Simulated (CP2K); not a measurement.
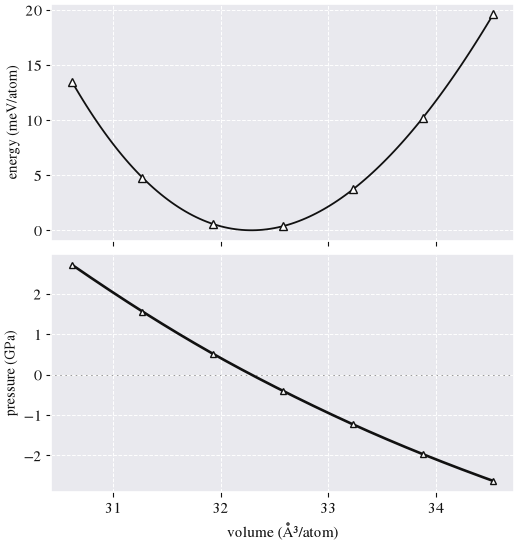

The plot gives the computed energy and pressure against volume for BaS, space group Fm-3m (No. 225).

Cell as given: a = 4.517 Å, b = 4.517 Å, c = 4.517 Å, α = 60.00°, β = 60.00°, γ = 60.00°; 2 atoms.

Method: DFT in Gaussian orbitals with a plane-wave density, no spin polarisation; energies at scaled volumes of the given cell, shape and fractions fixed, counted from the fit's minimum, third-order Birch-Murnaghan fit (CP2K 2026.2). Level: PBEsol.

k mesh 7×7×7; occupations Fermi–Dirac; smearing width 0.05 eV; potentials GTH PBE with UZH TZVP basis; density cutoff 6123 eV; program settings ngrids 4, basis sets Ba TZVP-MOLOPT-PBE-GTH-q10, basis sets S TZVP-MOLOPT-PBE-GTH-q6, cutoff ry 450 Ry, rel cutoff ry 60 Ry.

**Give the fitted equation-of-state parameters.**

A third-order Birch–Murnaghan fit gives V0 = 32.28 Å³/atom, B0 = 45.5 GPa and B′ = 4.5.

**How does the pressure vary with volume?**

It falls from 2.71 GPa at volume 30.62 Å³/atom to −2.63 GPa at 34.53 Å³/atom, and changes sign near 32.29 Å³/atom.

The computed values:

```csv
volume (Å³/atom),energy (meV/atom),pressure (GPa)
30.62,13.41,2.71
31.27,4.77,1.56
31.92,0.58,0.52
32.58,0.37,-0.40
33.23,3.71,-1.23
33.88,10.23,-1.97
34.53,19.59,-2.63
```

Cost: the PBEsol equation of state behind this (2 atoms in its input) took 9.5 min of wall time on one thread of AMD EPYC 7R43 (Zen 3). The host was shared, so the time is rough.
